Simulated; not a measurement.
# SiC (P6_3mc):N_i (void), thermodynamic levels from a 108-atom cell

Aim: at which Fermi levels does N_i (void) in SiC (P6_3mc) change its charge? The model is a cell of 108 host atoms with 1 N put in.

Main program and level: unnamed code; place-levels on r2SCAN runs: charge-transition levels and formation energies with image-charge correction and potential alignment at the atomic sites; PAW set soft_1.

**Measured values to reproduce.**

For SiC, 6H (bulk crystal, literature), “Charge spill-out and work function of few-layer graphene on SiC(0001)” (2018, arxiv:1806.04908) quotes earlier work: band gap (indirect gap, experimental literature value) 3.03 eV [Literature value cited in passing in the theory part; temperature and measurement method …].

## (1) The structure

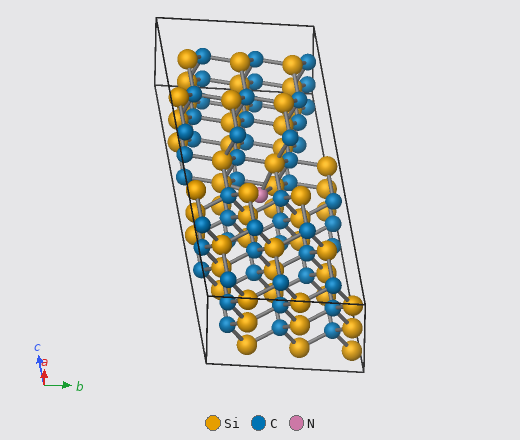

The starting structure, seen from a free direction (silicon orange, carbon blue, nitrogen pink).

The cell holds 109 atoms: 54 Si, 54 C and 1 N. Its edges and angles: a = 9.236 Å, b = 9.236 Å, c = 15.108 Å, α = 90.0°, β = 90.0°, γ = 120.0°. It derives from SiC (space group P6_3mc). Nearest the centre at fractional (0.111, 0.222, 0.437): N109 at 0.00 Å, Si5 at 2.01 Å, Si53 at 2.01 Å, Si17 at 2.01 Å, C8 at 2.01 Å, C56 at 2.01 Å, C20 at 2.01 Å, Si74 at 2.37 Å.

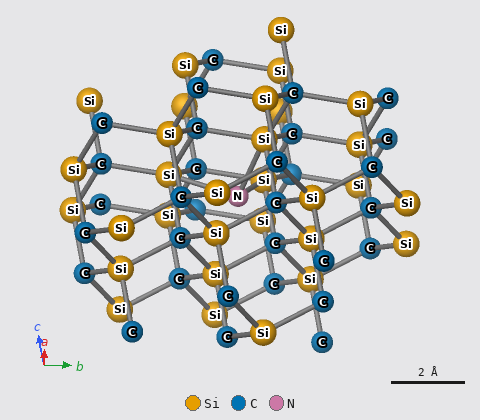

The atoms within 5 Å of the centre.

Known beforehand: the electronic dielectric constant, (7.09, 7.09, 7.35), and the static one, (10.43, 10.43, 10.95), computed on the host (DFPT, PBEsol, on the r2SCAN cell), and a cell off the functional's own equilibrium shifts the ionic part.

The cell's shortest repeat is 9.2 Å.

## (2) Charge states

Levels follow from differences of total energies between charge states, each relaxed by itself.

Each atom starts 0.05 Å or so off its site in a random direction: a symmetric start keeps its symmetry, and would miss off-centre moves and Jahn–Teller distortions. Forces are taken at one point at (¼, ¼, ¼). The cell holds 1 electron more than the neutral one, with a uniform background that keeps it neutral on the whole.

The sampling was tested on the host first: at the k-points planned (1x1x1 shifted 0.25 0.25 0.25) its energy lies -0.041 eV an atom from the dense-mesh value, a large miss, so this sampling is coarse for the host.

One state's input; the others differ in charge, spin, start and seed, and in occupations where the table says so.

Contents of qm1.relax/input.yaml:

```yaml
crystal:
  lattice:
    - [9.23599493, 0.0, 0.0]
    - [-4.61799746, 7.99860624, 0.0]
    - [0.0, 0.0, 15.1078644]
  atoms:
    - { symbol: Si, position: [0.11111111, 0.22222222, 0.8329854] }
    - { symbol: Si, position: [0.22222222, 0.11111111, 0.3329854] }
    - { symbol: Si, position: [0.22222222, 0.11111111, 0.66650102] }
    - { symbol: Si, position: [0.11111111, 0.22222222, 0.16650102] }
    - { symbol: Si, position: [0.0, 0.0, 0.49972248] }
    - { symbol: Si, position: [0.0, 0.0, 0.99972248] }
    - { symbol: C, position: [0.0, 0.0, 0.87436694] }
    - { symbol: C, position: [0.0, 0.0, 0.37436694] }
    - { symbol: C, position: [0.11111111, 0.22222222, 0.70799668] }
    - { symbol: C, position: [0.22222222, 0.11111111, 0.20799668] }
    - { symbol: C, position: [0.22222222, 0.11111111, 0.54152848] }
    - { symbol: C, position: [0.11111111, 0.22222222, 0.04152848] }
    - { symbol: Si, position: [0.11111111, 0.55555556, 0.8329854] }
    - { symbol: Si, position: [0.22222222, 0.44444444, 0.3329854] }
    - { symbol: Si, position: [0.22222222, 0.44444444, 0.66650102] }
    - { symbol: Si, position: [0.11111111, 0.55555556, 0.16650102] }
    - { symbol: Si, position: [0.0, 0.33333333, 0.49972248] }
    - { symbol: Si, position: [0.0, 0.33333333, 0.99972248] }
    - { symbol: C, position: [0.0, 0.33333333, 0.87436694] }
    - { symbol: C, position: [0.0, 0.33333333, 0.37436694] }
    - { symbol: C, position: [0.11111111, 0.55555556, 0.70799668] }
    - { symbol: C, position: [0.22222222, 0.44444444, 0.20799668] }
    - { symbol: C, position: [0.22222222, 0.44444444, 0.54152848] }
    - { symbol: C, position: [0.11111111, 0.55555556, 0.04152848] }
    - { symbol: Si, position: [0.11111111, 0.88888889, 0.8329854] }
    - { symbol: Si, position: [0.22222222, 0.77777778, 0.3329854] }
    - { symbol: Si, position: [0.22222222, 0.77777778, 0.66650102] }
    - { symbol: Si, position: [0.11111111, 0.88888889, 0.16650102] }
    - { symbol: Si, position: [0.0, 0.66666667, 0.49972248] }
    - { symbol: Si, position: [0.0, 0.66666667, 0.99972248] }
    - { symbol: C, position: [0.0, 0.66666667, 0.87436694] }
    - { symbol: C, position: [0.0, 0.66666667, 0.37436694] }
    - { symbol: C, position: [0.11111111, 0.88888889, 0.70799668] }
    - { symbol: C, position: [0.22222222, 0.77777778, 0.20799668] }
    - { symbol: C, position: [0.22222222, 0.77777778, 0.54152848] }
    - { symbol: C, position: [0.11111111, 0.88888889, 0.04152848] }
    - { symbol: Si, position: [0.44444444, 0.22222222, 0.8329854] }
    - { symbol: Si, position: [0.55555556, 0.11111111, 0.3329854] }
    - { symbol: Si, position: [0.55555556, 0.11111111, 0.66650102] }
    - { symbol: Si, position: [0.44444444, 0.22222222, 0.16650102] }
    - { symbol: Si, position: [0.33333333, 0.0, 0.49972248] }
    - { symbol: Si, position: [0.33333333, 0.0, 0.99972248] }
    - { symbol: C, position: [0.33333333, 0.0, 0.87436694] }
    - { symbol: C, position: [0.33333333, 0.0, 0.37436694] }
    - { symbol: C, position: [0.44444444, 0.22222222, 0.70799668] }
    - { symbol: C, position: [0.55555556, 0.11111111, 0.20799668] }
    - { symbol: C, position: [0.55555556, 0.11111111, 0.54152848] }
    - { symbol: C, position: [0.44444444, 0.22222222, 0.04152848] }
    - { symbol: Si, position: [0.44444444, 0.55555556, 0.8329854] }
    - { symbol: Si, position: [0.55555556, 0.44444444, 0.3329854] }
    - { symbol: Si, position: [0.55555556, 0.44444444, 0.66650102] }
    - { symbol: Si, position: [0.44444444, 0.55555556, 0.16650102] }
    - { symbol: Si, position: [0.33333333, 0.33333333, 0.49972248] }
    - { symbol: Si, position: [0.33333333, 0.33333333, 0.99972248] }
    - { symbol: C, position: [0.33333333, 0.33333333, 0.87436694] }
    - { symbol: C, position: [0.33333333, 0.33333333, 0.37436694] }
    - { symbol: C, position: [0.44444444, 0.55555556, 0.70799668] }
    - { symbol: C, position: [0.55555556, 0.44444444, 0.20799668] }
    - { symbol: C, position: [0.55555556, 0.44444444, 0.54152848] }
    - { symbol: C, position: [0.44444444, 0.55555556, 0.04152848] }
[... 34 lines left out ...]
    - { symbol: C, position: [0.88888889, 0.44444444, 0.54152848] }
    - { symbol: C, position: [0.77777778, 0.55555556, 0.04152848] }
    - { symbol: Si, position: [0.77777778, 0.88888889, 0.8329854] }
    - { symbol: Si, position: [0.88888889, 0.77777778, 0.3329854] }
    - { symbol: Si, position: [0.88888889, 0.77777778, 0.66650102] }
    - { symbol: Si, position: [0.77777778, 0.88888889, 0.16650102] }
    - { symbol: Si, position: [0.66666667, 0.66666667, 0.49972248] }
    - { symbol: Si, position: [0.66666667, 0.66666667, 0.99972248] }
    - { symbol: C, position: [0.66666667, 0.66666667, 0.87436694] }
    - { symbol: C, position: [0.66666667, 0.66666667, 0.37436694] }
    - { symbol: C, position: [0.77777778, 0.88888889, 0.70799668] }
    - { symbol: C, position: [0.88888889, 0.77777778, 0.20799668] }
    - { symbol: C, position: [0.88888889, 0.77777778, 0.54152848] }
    - { symbol: C, position: [0.77777778, 0.88888889, 0.04152848] }
    - { symbol: "N", position: [0.111111, 0.222222, 0.437048] }
  host:
    repeats: [3, 3, 1]
    atoms:
      - { symbol: Si, position: [0.33333333, 0.66666667, 0.8329854] }
      - { symbol: Si, position: [0.66666667, 0.33333333, 0.3329854] }
      # ... 10 more atoms of the perfect host
total_charge: -1
basis:
  ecutwfc: 500
  xc_grid: 2
hamiltonian:
  xc: r2scan
  pseudopotentials: { kind: paw, paw: { folder: soft_1 } }
kpoints:
  mp_grid: { grid: [1, 1, 1], shift: [0.25, 0.25, 0.25] }
scf:
  occupations: { method: fixed }
  max_iter: 60
output:
  forces: true
  charged_corrections:
    epsilon: [7.09, 7.09, 7.35]
    static_epsilon: [10.43, 10.43, 10.95]
    defect_position: [0.111111, 0.222222, 0.437048]
relax:
  f_tol: 0.02
  max_steps: 80
  random_displacement: { amplitude: 0.05, seed: 1922 }
checkpoint:
  write: "../qm1.relax.run"
  compress: false
  write_wavefunctions: true
  write_every: 100000
```

The run is started by

```sh
dft run input.yaml --threads 4 --pin off --max-ram 15073MiB --backend cpu --events-out ev --progress --plain --runs-dir out
```

The relaxed structure is kept and the sampling changed to a 2×2×2 shifted mesh.

The run of this state that the levels use, under r2SCAN:

Contents of qm1.point/input.yaml:

```yaml
crystal:
  checkpoint: "../qm1.relax.run"
  host: checkpoint
total_charge: -1
basis:
  ecutwfc: 500
  xc_grid: 2
hamiltonian:
  xc: r2scan
  pseudopotentials: { kind: paw, paw: { folder: soft_1 } }
kpoints:
  mp_grid: { grid: [2, 2, 2], shift: [0.5, 0.5, 0.5] }
scf:
  occupations: { method: fermi_dirac, width: 0.01 }
  max_iter: 60
output:
  forces: true
  eigenvalues: true
  charged_corrections:
    epsilon: [7.09, 7.09, 7.35]
    static_epsilon: [10.43, 10.43, 10.95]
    defect_position: [0.111111, 0.222222, 0.437048]
  eigenstates: { localisation: true }
  populations: true
  band_densities: [{ bands: [v1, v1] }, { bands: [c1, c1] }]
  write_density: true
  write_potential: true
  volumetric_format: npy
checkpoint:
  read: "../qm1.relax.run"
  write: "../qm1.point.run"
  compress: false
  write_wavefunctions: false
  write_every: 100000
```

Relaxations under r2SCAN at one point at (¼, ¼, ¼); times on 4 threads of Arm Neoverse V1, shared host:

```
charge  moment (μB)  occupations    outcome  steps  largest displacement against the far atoms (Å)     time
    −1            0        fixed  converged     19                                            1.60  9.8 min
     0            1        fixed  converged     17                                            1.56   24 min
    +1            0        fixed  converged     19                                            1.56  9.8 min
```

Single points under r2SCAN at a 2×2×2 shifted mesh; times on 4 threads of Arm Neoverse V1, shared host:

```
charge  moment (μB)  occupations    outcome     time
    −1            0  fermi-dirac  converged  3.9 min
     0            1  fermi-dirac  converged  7.7 min
    +1            0  fermi-dirac  converged  3.8 min
```

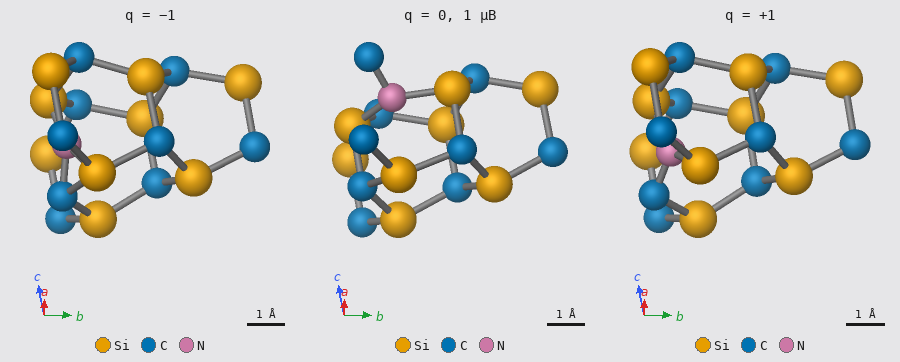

The structures near the centre after relaxation with r2SCAN, by charge.

Distances (Å) from N109 to the nearest atoms after relaxation with r2SCAN:

```
charge  moment (μB)      1.       2.       3.       4.       5.       6.
    −1            0  C 1.43  Si 1.61  Si 1.77   C 2.39  Si 2.64  Si 2.68
     0            1  C 1.39  Si 1.71  Si 1.71  Si 2.51  Si 2.51   C 2.62
    +1            0  C 1.32  Si 1.72  Si 1.77  Si 2.57   C 2.57   C 2.67
```

## (3) Levels against the band edges, r2SCAN

A charged cell interacts with its images and the background, and its potential has another zero than the host's. place-levels removes the first by a point-charge model, screened by the static dielectric constant since the ions have relaxed around the charge, and the second by comparing potentials at atoms far from the defect.

The host is a run of the defect-free crystal in the same cutoffs, grids and k-points, so that basis and sampling errors cancel in part in the differences. The host is run in a cell of 12 atoms on a matching mesh. Its band edges are searched through the zone by a band path, so the gap is smaller than, or equal to, that on the mesh. Chemical potentials are energies per atom of N (N2 molecule), run with the same functional and cutoff.

Contents of levels.point.yaml:

```yaml
host:
  run: host.point.run
states: [qm1.point.run, q0_M1.point.run, qp1.point.run]
geometry_from:
  qm1.point.run: qm1.relax.run
  q0_M1.point.run: q0_M1.relax.run
  qp1.point.run: qp1.relax.run
  host.point.run: host.relax.run
chemical_potentials:
  "N":
    energy: -384.814403
    dataset: "<sha256 of the dataset>"
epsilon: [7.09, 7.09, 7.35]
static_epsilon: [10.43, 10.43, 10.95]
vertical:
  - { from: qm1.point.run, to: qm1.point_neutral.run }
  - { from: qp1.point.run, to: qp1.point_neutral.run }
```

The run is started by

```sh
dft place-levels levels.point.yaml -- --threads 4 --pin off --max-ram 15073MiB
```

Numbers of over 12 decimals in the logs are rounded to 6 here.

What it wrote:

```text
[... repeated set-up lines and file paths are left out, and long positions are rounded to six places ...]
(+1/0) 0.956 eV above the valence edge, 1.413 eV under the conduction edge
(0/-1) 1.396 eV above the valence edge, 0.972 eV under the conduction edge
formation energy of charge +1: +3.515 eV with the Fermi level at the valence edge
formation energy of charge 0: +4.471 eV with the Fermi level at the valence edge
formation energy of charge -1: +5.867 eV with the Fermi level at the valence edge
vertical -1 to 0: no energy, since no alignment is typed
  the change from vertical[0].from (qm1.point.run) to vertical[0].to (qm1.point_neutral.run): by its potential at epsilon [7.09, 7.09, 7.35] it stands at 0.064 0.057 0.339, with an rms radius of about 2.0 Å (1.4 0.7 1.2 Å across the planes of the cell's [...]
vertical +1 to 0: no energy, since no alignment is typed
  the change from vertical[1].from (qp1.point.run) to vertical[1].to (qp1.point_neutral.run): by its potential at epsilon [7.09, 7.09, 7.35] it stands at 0.933 0.017 0.357, with an rms radius of about 1.6 Å (1.2 1.0 0.0 Å across the planes of the cell's [...]
  edges by r2scan, gap 2.368 eV; the host is sampled to repeats of 18.47 Å
  the defect's cells are sampled to repeats of 18.47 Å, like sampling
  charge +1: -48522.6663 eV with its correction of +0.220 eV, at epsilon [10.43, 10.43, 10.95], aligned at sites: +0.0535 eV, mean over 76 atomic sites at or beyond 4.62 Å from the defect at [0.1111, 0.2222, 0.4370], with -0.002065 for the charge's moments [...]
  charge 0: +0.000 eV for its dipole among its images, +0.009 omitted
  charge -1: -48501.4460 eV with its correction of +0.097 eV, at epsilon [10.43, 10.43, 10.95], aligned at sites: +0.0694 eV, mean over 76 atomic sites at or beyond 4.62 Å from the defect at [0.1111, 0.2222, 0.4370], with -0.020791 for the charge's moments [...]
  of states[2] (qp1.point.run): the host's ions (past the first shell or, of a walk that freed a part, those that it held) aren't shown at rest: they stand up to 0.263 Å off their sites, 2.86 of a continuum's relaxation, the totals under the two constants [...]
  of states[1] (q0_M1.point.run): its sublattices stand up to 0.0273 Å off the host's, which by the two runs' forces adds about +0.01 eV to its energy against the host's, and moves the band edges: relax the crystal first, and build the cells on it; [...]
  of states[0] (qm1.point.run): it parts from the run at its places by a charge that spreads by about 1.4 Å along one vector (1.4 Å or more is wide), by its potential at epsilon [7.09, 7.09, 7.35], taken for that of held ions (one typed too small widens it), [...]
  of vertical[0].from (qm1.point.run): it parts from the run at its places by a charge that spreads by about 1.4 Å along one vector (1.4 Å or more is wide), by its potential at epsilon [7.09, 7.09, 7.35], taken for that of held ions (one typed too small [...]
  of vertical[0].to (qm1.point_neutral.run): stability_check_not_made
  of vertical[1].to (qp1.point_neutral.run): stability_check_not_made
```

The job ended after 0.48 s (4 threads of Arm Neoverse V1, shared host).

(Continued in part 2 of 2.)

[Logs are printed without paths, hosts, clocks, repeated set-up lines and the standing remarks that a program may print on its own settings, such as how far it seeks lower states.]

[Hosts, paths, dates, database ids (printed as entryN), source tags and the programs' standing remarks are cut or masked in the printed files.]

[Where a table of states has a column of steps, it counts the stored structures, which are thinned; the runs took as many ionic steps or more.]

[A defect's name tells the site on which it was built; relaxed atoms can leave that site.]

[For some hosts the program warned that the k-mesh of the response run may be too coarse for force constants and the static dielectric constant; such warnings are not shown here.]
